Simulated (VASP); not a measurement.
# Bands of CsI along high-symmetry lines, by element

CsI (space group Pm3̄m, No. 221), with a = 4.567 Å. Calculated in VASP with the TB-mBJ functional (a plane-wave cutoff of 350 eV and 6 × 6 × 6 k-points). The size of the dots shows how much of each state lies on each element, as shares of the weight projected on atoms.

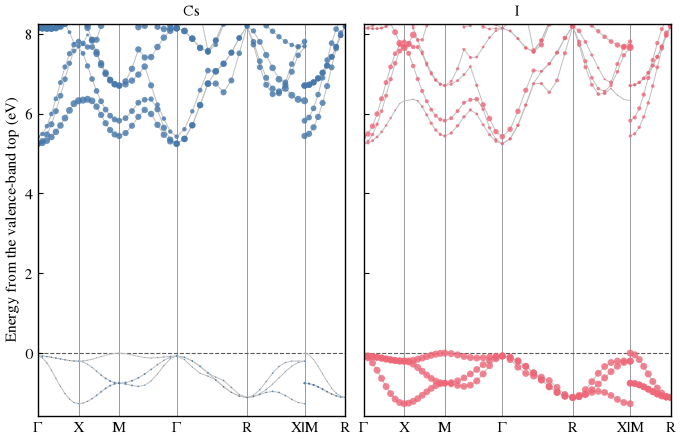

At the valence-band top, at M, nearly all of the weight lies on I. At the conduction-band bottom, at Γ, 83 % of the weight lies on Cs and 17 % on I. On the lines shown, the highest filled state is at M, the lowest empty one at Γ. That makes an indirect gap of 5.25 eV. Vertical transitions start at 5.32 eV, at Γ. Spin–orbit coupling is left out; with I in the crystal it would split and shift some of these bands, gaps included.

The run (VASP, SCF and bands, TB-mBJ, CsI, 2 atoms, k-mesh 6×6×6, cutoff 350 eV) took 45 s on 4 MPI ranks of AMD EPYC 7R43 (Zen 3), shared host.
